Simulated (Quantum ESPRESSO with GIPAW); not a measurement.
# Chemical-shift anisotropy of ²⁹Si in Li₂Si₂O₅

Li₂Si₂O₅ in the orthorhombic space group Ccc2. The magnetic shielding tensors come from a GIPAW calculation (PBEsol, Quantum ESPRESSO), after the atoms had been relaxed in the given cell. Shifts (zero: tetramethylsilane) follow from the shieldings by a line fitted to 4 measured values of other solids, which scatter about it by 0.9 ppm. The plot shows what the Si site would give in a powder that doesn't spin, from the shielding tensor alone; couplings to other nuclei are left out, and 2.0 ppm of broadening is added. The tensor is scaled by the slope of the line, as the shift is.

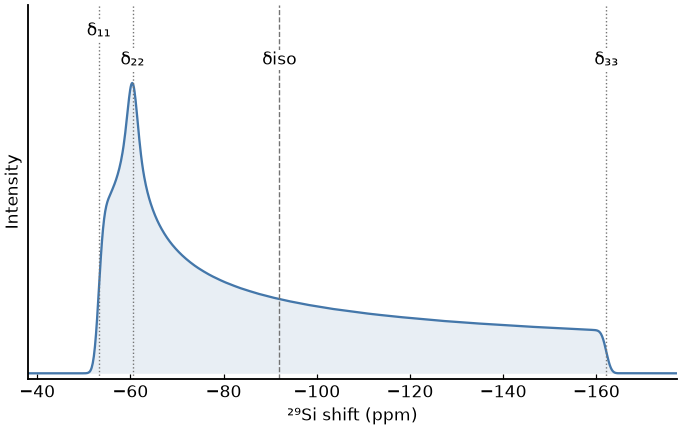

Each Si atom has four O at 1.59 to 1.66 Å, three of them bridging. The pattern's two ends give δ₁₁ = −53.2 ppm and δ₃₃ = −162.1 ppm, its peak δ₂₂ = −60.5 ppm. The span is 108.9 ppm. Fast spinning at the magic angle would gather all this into one line at the mean, −91.9 ppm.

Wall times in the study that this comes from, which may hold more runs than are used here (PBEsol, Li2Si2O5, 18 atoms, k-mesh 3×3×3, cutoff 55 Ry), all on 4 MPI ranks of Arm Neoverse V1, shared host:

| program | run | wall time |
| --- | --- | --- |
| Quantum ESPRESSO's pw.x | SCF | 3.6 min |
| Quantum ESPRESSO's gipaw.x | NMR shieldings | 24 min |

Each time is that of one step. Some steps read the files of earlier runs, which need not all be listed here.

[This study's Quantum ESPRESSO runs used a patched development version (8.0dev).]
